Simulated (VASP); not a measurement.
# Which axis? Three views of SrCo₂P₂

SrCo₂P₂, tetragonal, space group I4/mmm (No. 139), with a = 3.776 Å and c = 11.954 Å. This is the relaxed structure, by RPBE in VASP.

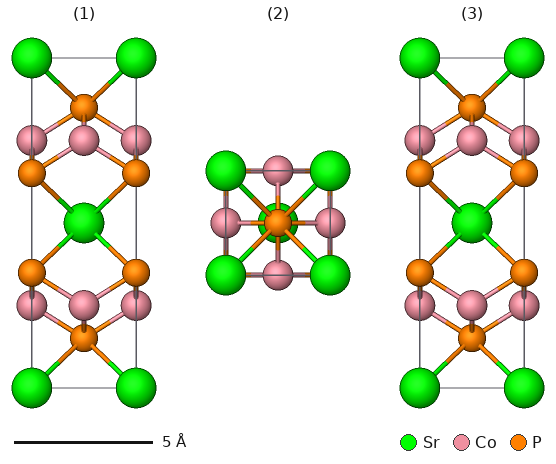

## Read from the plot

1. Which panel looks down c?

## Answers

1. Panel (2). Down c the outline of a tetragonal cell is a square, 3.78 Å on a side. The other two show rectangles of 3.78 by 11.95 Å.

Atoms that lie behind one another merge in such a view: the 27 balls drawn show at 17 places down a, 17 places down b and 9 places down c.

Measured cost: 5.2 min on 8 MPI ranks of Intel Xeon 6975P-C (Granite Rapids), shared host (VASP, cell relaxation, RPBE, spin-polarised, SrCo2P2, 5 atoms, k-mesh 8×8×8, cutoff 450 eV).
